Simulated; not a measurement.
# Magnetic order in a calculation of RbFeO₂

RbFeO₂ (space group Fd3̄m, No. 227). Collinear spins, LDA+U. Red arrows stand for moments up, blue ones for moments down; the arrows' direction in space is only a way to draw them. Other atoms are drawn small. Thin lines mark a cell that repeats in the calculation.

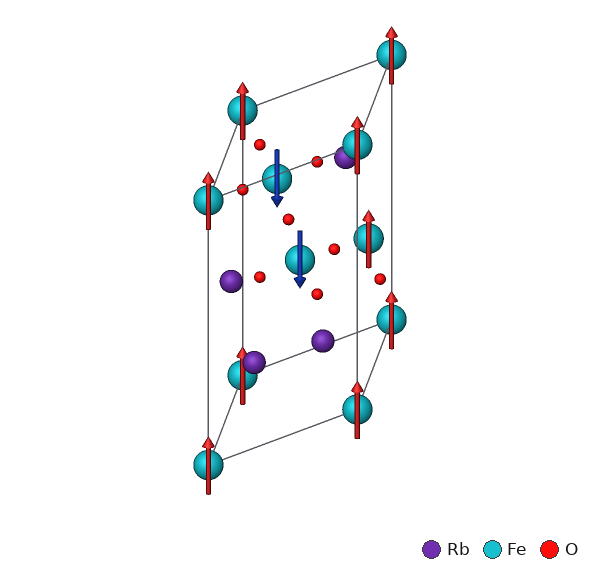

The Fe atoms carry 3.55 μB each, as the program attributes them to the atoms. Weaker moments, up to 0.27 μB on O, have no arrow. Counted once each, as many moments point up as down, so the order is antiferromagnetic; the picture shows some atoms more than once. Seen from any one Fe atom, of the 4 Fe at 3.72 Å, 1 is parallel and 3 antiparallel; of the 12 Fe at 6.08 Å, 6 are parallel and 6 antiparallel. Whether this order is the lowest in energy takes runs of other orders to tell.

Run time: 17 s on 4 threads of Arm Neoverse V1, shared host (SCF, LDA+U, spin-polarised, RbFeO2, 16 atoms, k-mesh 6×6×3, cutoff 420 eV).
